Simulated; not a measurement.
# Charge state +2 of C_i (10-fold void) in C (Fd-3m), part 2 of 2

One charge state (+2) of a self-interstitial in C (Fd-3m), run in a cell of 128 host atoms with 1 C put in.

Plane-wave PAW DFT, PBEsol; relaxation and single points of a defect supercell at fixed charge in a uniform background.

So far: Starting point; Geometry, PBEsol.

## (2) Geometry, PBEsol (continued)

Level of this step: plane-wave PAW DFT, PBEsol; relaxation of all atoms of a defect supercell at fixed charge in a uniform background.

Relaxation path:

| step | energy less that of the first step (eV) | largest force component (eV/Å) |
| --- | --- | --- |
| 1 | 0.0000 | 6.6942 |
| 2 | -7.6347 | 4.1892 |
| 3 | -10.0579 | 2.8839 |
| 4 | -10.8449 | 3.1483 |
| 5 | -11.9465 | 4.3185 |
| 6 | -13.4309 | 5.3018 |
| 7 | -15.2558 | 2.5950 |
| 8 | -15.6571 | 4.9696 |
| 9 | -16.5082 | 1.0617 |
| 10 | -16.4662 | 1.5372 |
| 11 | -16.5561 | 0.1902 |
| 12 | -16.5593 | 0.0446 |
| 13 | -16.5599 | 0.0229 |
| 14 | -16.5600 | 0.0132 |

Relaxation step 10 was tried and not accepted.

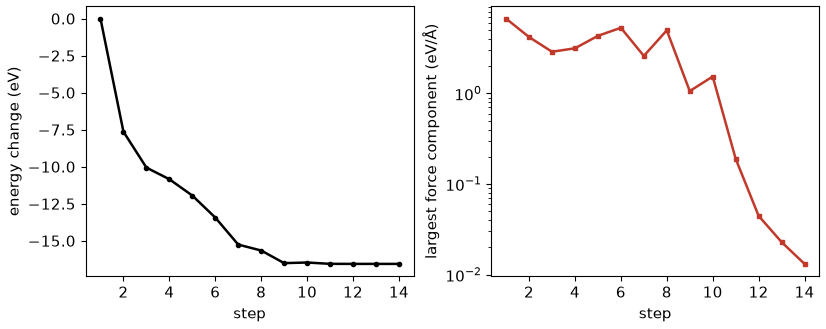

Energy and largest force along the relaxation.

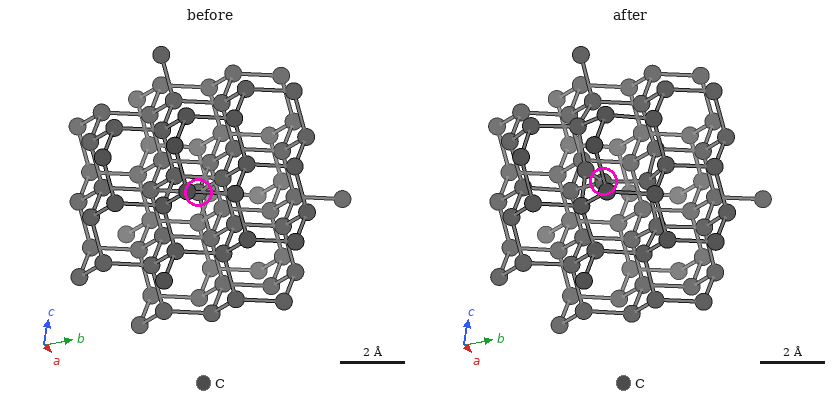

Before and after: the atoms that start within 5 Å of the centre. C129, which moves most, is ringed if it is among them.

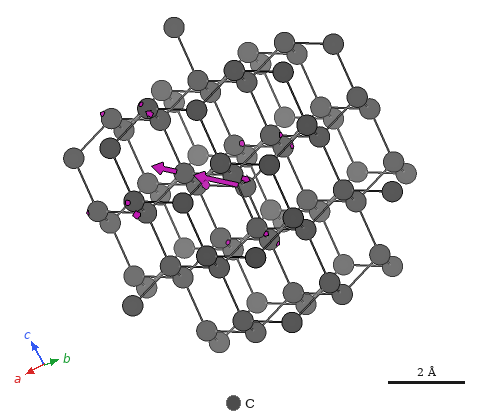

Displacements in the relaxation from the typed sites near the centre, exaggerated, the mean shift taken out; the longest in the cell stands for 1.12 Å.

The atoms that moved most (Å, from the sites as typed, ahead of the random displacement, the mean shift of all atoms taken out):

| atom | dx | dy | dz | length |
| --- | --- | --- | --- | --- |
| C129 | 0.006 | 1.121 | 0.004 | 1.121 |
| C56 | 0.001 | 0.631 | 0.000 | 0.631 |
| C63 | 0.028 | -0.214 | 0.086 | 0.232 |
| C55 | -0.018 | -0.207 | -0.085 | 0.224 |
| C87 | -0.025 | 0.185 | 0.081 | 0.203 |
| C49 | 0.019 | 0.182 | -0.088 | 0.203 |
| C62 | -0.009 | -0.111 | 0.063 | 0.128 |
| C24 | 0.007 | -0.110 | -0.064 | 0.128 |

The largest force component ends at 0.0132 eV/Å, within the tolerance of 0.02 eV/Å. The energy fell by 16.56 eV, counted from the randomly displaced start.

Neighbours of C129 at the end:

| atom | distance (Å) |
| --- | --- |
| C56 | 1.287 |
| C63 | 1.403 |
| C55 | 1.407 |
| C32 | 2.171 |
| C54 | 2.179 |
| C49 | 2.180 |
| C87 | 2.184 |
| C62 | 2.211 |
| C24 | 2.218 |

Among the bonds that opened: C56–C55 1.54 to 2.18 Å; C56–C63 1.54 to 2.19 Å.

Among the atoms that came to bonding distance: C56–C129 1.29 Å (from 1.78).

## (3) Single point

Defect states can disperse in a cell of this size, so the energy is taken again at a 2×2×2 shifted mesh, on the relaxed structure. This run also reports how far each state near the gap is spread, and the spin density at the nuclei.

The sampling is now a 2×2×2 shifted mesh.

File qp2_M2.point/input.yaml:

```yaml
crystal:
  checkpoint: "../qp2_M2.relax.run"
  host: checkpoint
total_charge: 2
basis:
  ecutwfc: 420
  xc_grid: 2
hamiltonian:
  xc: pbesol
kpoints:
  mp_grid: { grid: [2, 2, 2], shift: [0.5, 0.5, 0.5] }
magnetization:
  spin_polarized: true
  initial_magnetization: 2
  spin_locking: { lock_magnetization: hard }
scf:
  occupations: { method: fermi_dirac, width: 0.01 }
  max_iter: 80
output:
  forces: true
  eigenvalues: true
  charged_corrections:
    epsilon: 5.87
    static_epsilon: 5.87
    defect_position: [0.1875, 0.6875, 0.6875]
  eigenstates: { localisation: true }
  populations: true
  efg: {}
checkpoint:
  read: "../qp2_M2.relax.run"
  write: "../qp2_M2.point.run"
  compress: false
  write_wavefunctions: false
  write_every: 100000
```

Command:

```bash
$ dft run input.yaml --threads 8 --pin off --max-ram 22609MiB --backend cpu --events-out ev --progress --plain --runs-dir out
```

Numbers of over 12 decimals in the logs are rounded to 6 here.

The log of the run:

```text
[...]
crystal.checkpoint: the structure is that of <dir>, a `relax` run, at its step 14: its result, under pbesol at a charge of 2 e; 129 atoms read, 0 with a starting moment; crystal.structure_sha256 for this input is
[...]
Crystal: 129 atoms, lattice volume = 718.125 Å³
Basis set: ecut = 420 eV, 14163 PW (Γ), exchange–correlation on 144×144×144 points (8 copies of the dense FFT grid, shifted against one another)
Bands: 387, of which v1, the nominal top of the filled ones, is band 257 counted from 1 (256 counted from 0)
Symmetry: 1 space group operations
[...]
k-points: 4 of 8 (time reversal used)
[...]
Stability of the state it starts from, as read at its close in the collinear treatment: not read negative (Ritz values of 1 − χ₀K, real part plus size of imaginary part, from 1.0 to 1.4, by its mixing steps under no symmetry); [...]
Starting moments: Σ|m| = 2 μB on 129 of 129 sites; this step starts from the density that it was given
[...]
iter 1 solved again at ethr=6.73e-6 eV; its pass at ethr=3.10e-3 eV (dr2=3.46e-2 eV) is discarded
[...]
SCF iter   9: F=-31836.596187 eV  HF=-31836.596187 eV  |F-HF|=1.40e-9  |Δ(HF+E_count)|=   2.93e-9  Δρ=5.34e-7 (↑5.34e-7 ↓1.18e-7)  dr2=2.28e-9  dr2_m=5.06e-10  M=2.000 μB ∫|m|=2.039 μB  ethr=1.19e-11  ⟨swp⟩=3.0  Hψ=6150  notcnv=0
SCF 1 converged in 9 iterations: F = -31836.596187 eV  dr2 = 2.28e-9
[...]
SCF converged after 9 iterations
[...]
Magnetization: 2.0000 μB (258.0000 up, 256.0000 down)
Absolute magnetization: 2.0391 μB (∫|ρ↑−ρ↓|, with the PAW one-centre terms)
[...]
Per-site moments (μB) at R_I (Å): [(0.00533691, 0.632463), (0.00588259, 0.632713), (0.00636196, 0.633026), [... 126 left out ...]
Free energy (F): -31836.596187 eV
[...]
Internal energy: -31836.594655 eV  (E = F + TS)
E sigma→0 (E₀):  -31836.595421 eV
Entropy (-TS):   -0.001531 eV (-0.012 meV/atom)
Fermi energy:    13.651697 (↑ 14.380551, ↓ 13.075903) eV
[...]
--- Forces (eV/Å), atoms counted from 1 ---
  atom   1  C     -0.06790447     0.16336572     0.01591279
  atom   2  C      0.07684578    -0.16964901    -0.00586897
  [... 21 atoms left out ...]
  atom  24  C      0.04043451    -0.06005051    -0.00627689
  [... 5 atoms left out ...]
  atom  30  C      0.04640526    -0.11532576    -0.01895490
  atom  31  C     -0.06949796     0.10343858     0.00402755
  atom  32  C      0.05652572    -0.06116625    -0.10123116
  [... 21 atoms left out ...]
  atom  54  C      0.02397837    -0.07787788    -0.06587559
  atom  55  C     -0.08341035    -0.08005902     0.02238192
  [... 5 atoms left out ...]
  atom  61  C     -0.04380424     0.10272272     0.01143561
  atom  62  C      0.06374806    -0.07683332    -0.01373076
  atom  63  C      0.03004040     0.06289681     0.18248350
  [... 65 atoms left out ...]
  atom 129  C     -0.09522430     0.17070742    -0.12065067
  max |Σ_I F_I| component: 3.22e-5 eV/Å
--- PAW observables at the nuclei: V_zz in 10²¹ V/m², potentials from the cell's mean, atoms counted from 1 ---
  [... 46 lines on atoms farther from the defect left out ...]
  atom  24  C  V_zz =    -0.628935   η = 0.0953   by run symmetry: allowed
            electrostatic potential = -419.342647 V   contact ρ = 859.325411 e/Å³   contact ρ_s (e/Å³): all electrons +0.136423, valence +0.169432
  [... 10 lines on atoms farther from the defect left out ...]
  atom  30  C  V_zz =    +0.228870   η = 0.9585   by run symmetry: allowed
[...]
atom  31  C  V_zz =    -0.460882   η = 0.8878   by run symmetry: allowed
[...]
atom  32  C  V_zz =    +0.758415   η = 0.4611   by run symmetry: allowed
[...]
atom  54  C  V_zz =    +0.817658   η = 0.5874   by run symmetry: allowed
[...]
atom  55  C  V_zz =    -0.828123   η = 0.4244   by run symmetry: allowed
[...]
atom  61  C  V_zz =    -0.455481   η = 0.9418   by run symmetry: allowed
[...]
atom  62  C  V_zz =    -0.514244   η = 0.3362   by run symmetry: allowed
[...]
atom  63  C  V_zz =    -0.797710   η = 0.4048   by run symmetry: allowed
[...]
atom 129  C  V_zz =    +4.929276   η = 0.6542   by run symmetry: allowed
[...]
--- Charged-cell corrections in eV (Makov–Payne, q = +2.000 e, ε = 5.870) ---
[...]
E_corr1          = +1.582401  (monopole, q²α_M/2εL)
[...]
--- Band table (eV; the first three rows and the last of 8) ---
[...]
[... further k-points left out ...]
--- Löwdin populations: 129 sites ---
  site symbol       q [e]    m [muB]
     0      C      3.9744     0.0081
     1      C      3.9738     0.0089
  [... 21 atoms left out ...]
    23      C      3.9620     0.0341
  [... 5 atoms left out ...]
    29      C      3.9771     0.0089
    30      C      3.9822     0.0093
    31      C      3.9557     0.0090
  [... 21 atoms left out ...]
    53      C      3.9558     0.0078
    54      C      3.9609     0.0130
  [... 5 atoms left out ...]
    60      C      3.9823     0.0090
    61      C      3.9613     0.0343
    62      C      3.9625     0.0126
  [... 65 atoms left out ...]
   128      C      3.8411     0.3775
  spilling = 0.003345 (of n_electrons = 514.000000)
```

Elapsed: 2.9 min, on 8 threads of Arm Neoverse V2, shared host; peak memory 9.3 GiB.

Under PBEsol at a 2×2×2 shifted mesh the largest force component on this structure is 0.27 eV/Å, so it isn't at rest in these settings.

From eigenstates.tsv, first k-point; energies on the run's zero. The participation number counts the atoms that a state is spread over, of 129; bands count from 0.

| spin | band | energy (eV) | occupation | participation | largest share on | share |
| --- | --- | --- | --- | --- | --- | --- |
| down | 249 | 12.020 | 1.00 | 106.5 | C69 | 0.02 |
| down | 250 | 12.030 | 1.00 | 109.0 | C76 | 0.02 |
| down | 251 | 12.148 | 1.00 | 114.6 | C55 | 0.02 |
| down | 252 | 12.271 | 1.00 | 121.7 | C108 | 0.01 |
| down | 253 | 12.449 | 1.00 | 125.3 | C123 | 0.01 |
| down | 254 | 12.806 | 1.00 | 123.7 | C99 | 0.01 |
| down | 255 | 13.283 | 0.00 | 123.2 | C3 | 0.01 |
| down | 256 | 13.481 | 0.00 | 125.5 | C107 | 0.01 |
| down | 257 | 14.825 | 0.00 | 6.9 | C56 | 0.27 |
| down | 258 | 15.230 | 0.00 | 7.0 | C129 | 0.27 |
| down | 259 | 17.973 | 0.00 | 112.3 | C56 | 0.02 |
| up | 252 | 12.241 | 1.00 | 121.1 | C108 | 0.01 |
| up | 253 | 12.416 | 1.00 | 125.0 | C123 | 0.01 |
| up | 254 | 12.782 | 1.00 | 122.5 | C56 | 0.01 |
| up | 255 | 13.235 | 1.00 | 118.5 | C129 | 0.02 |
| up | 256 | 13.441 | 1.00 | 125.4 | C107 | 0.01 |
| up | 257 | 14.047 | 1.00 | 7.8 | C56 | 0.24 |
| up | 258 | 14.546 | 0.00 | 7.3 | C129 | 0.25 |
| up | 259 | 17.936 | 0.00 | 98.2 | C56 | 0.03 |
| up | 260 | 17.987 | 0.00 | 111.9 | C55 | 0.02 |
| up | 261 | 18.175 | 0.00 | 121.5 | C18 | 0.01 |
| up | 262 | 18.203 | 0.00 | 120.2 | C116 | 0.01 |

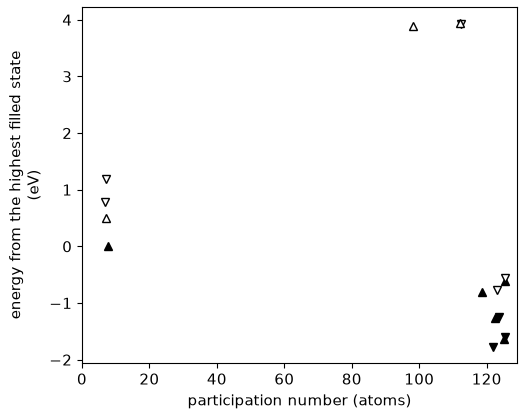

States next to the filling edge at the first k-point: energy against spread. Filled marks are occupied, open marks empty; triangles up and down are the spins.

Löwdin populations of the atoms near the centre, and their excess over far atoms of the same element, which can also hold differences between inequivalent host sites (the log counts sites from 0):

| atom | distance from the centre (Å) | electrons | excess |
| --- | --- | --- | --- |
| C129 | 1.12 | 3.841 | -0.132 |
| C55 | 1.49 | 3.961 | -0.012 |
| C63 | 1.50 | 3.963 | -0.011 |
| C61 | 1.60 | 3.982 | 0.009 |
| C31 | 1.60 | 3.982 | 0.009 |
| C54 | 1.81 | 3.956 | -0.018 |
| C32 | 1.81 | 3.956 | -0.018 |
| C30 | 1.83 | 3.977 | 0.004 |

The largest moments in the atoms' spheres: C129 0.13, C56 0.13, C88 0.02, C62 0.02, C24 0.02, C42 0.02 μB.

Contact couplings A = (2/3) μ0 ge μB gN μN ρs / (2S h), for each element's most abundant magnetic isotope:

| atom | isotope | distance from the centre (Å) | contact spin density (e/Å³) | A (MHz) |
| --- | --- | --- | --- | --- |
| C24 | 13C | 1.85 | 0.136 | 11.4 |
| C62 | 13C | 1.84 | 0.133 | 11.1 |
| C88 | 13C | 4.07 | 0.133 | 11.1 |
| C42 | 13C | 4.08 | 0.130 | 10.8 |
| C49 | 13C | 3.14 | 0.122 | 10.2 |
| C63 | 13C | 1.50 | 0.114 | 9.5 |
| C87 | 13C | 3.14 | 0.113 | 9.4 |
| C55 | 13C | 1.49 | 0.111 | 9.3 |
| C129 | 13C | 1.12 | 0.106 | 8.9 |
| C56 | 13C | 2.41 | 0.0998 | 8.3 |

From the caveats of place-levels on the PBEsol run of this state at a 2×2×2 shifted mesh, each cut to its opening words:

- charge +2 (2 μB): it parts from the run at its places by a charge that spreads by about 1.8 Å along one vector (1.4 Å or more is wide), by its potential at epsilon 5.87, taken [...]
- charge +2 (2 μB): its displacements don't fall off away from the defect: farther atoms stand 0.013 Å off the host's places
- charge +2 (2 μB): its moments are held at its close (magnetization.spin_locking), by a field of 0.576 eV a Bohr magneton, and its energy and levels are of the state that this [...]

## (4) What came out

```
charge                                                                 : +2
total moment                                                           : 2.00 μB, locked in the input
energy over the lowest state of this charge, uncorrected               : 0.78 eV
energy gained in the first finished relaxation of this state as set up : 16.56 eV, from the start as set up
largest displacement from the places given at the start                : 1.12 Å
neighbours of C129                                                     : C 1.29, C 1.40, C 1.41, C 2.17, C 2.18, C 2.18, C 2.18, C 2.21, C 2.22 Å
states at the filling edge                                             : filled in part
```

What this shows: At charge +2 the cell relaxes by 16.56 eV from its start (a figure that depends in part on that start) in its first finished relaxation; after the last one (PBEsol) atoms stand up to 1.12 Å from the places given at the start. place-levels (PBEsol) holds charge +2 at 0 μB (lowest) and 2 μB (0.40 eV over the lowest), and puts (+2/+1) at 0.00 eV (with band filling) above the valence top, with a gap of 4.02 eV. Another run of this charge, with another spin or start, lies 0.78 eV lower under PBEsol at a 2×2×2 shifted mesh, so this is not the ground state. The energy fell by 16.560 eV from the randomly displaced start; against the sites as typed, C129 ends farthest off, by 1.12 Å, once the mean shift is taken out. C129 ends 1.12 Å from where it was put, so the defect's name tells the start alone. Under PBEsol at a 2×2×2 shifted mesh, some levels at the filling edge are filled in part, under a smearing of 0.01 eV. Under PBEsol the spin or a carrier reads as spread out; as far as it is, those hyperfine couplings shrink as the cell grows and aren't those of a centre alone. Limits: PBEsol makes the gap too small and tends to spread out bound carriers; force components of up to 0.27 eV/Å remain in a run at the final settings.

[Logs are printed without paths, hosts, clocks, repeated set-up lines and the standing remarks that a program may print on its own settings, such as how far it seeks lower states.]

[Hosts, paths, dates, database ids (printed as entryN), source tags and the programs' standing remarks are cut or masked in the printed files.]

[A defect's name tells the site on which it was built; relaxed atoms can leave that site.]

[For some hosts the program warned that the k-mesh of the response run may be too coarse for force constants and the static dielectric constant; such warnings are not shown here.]
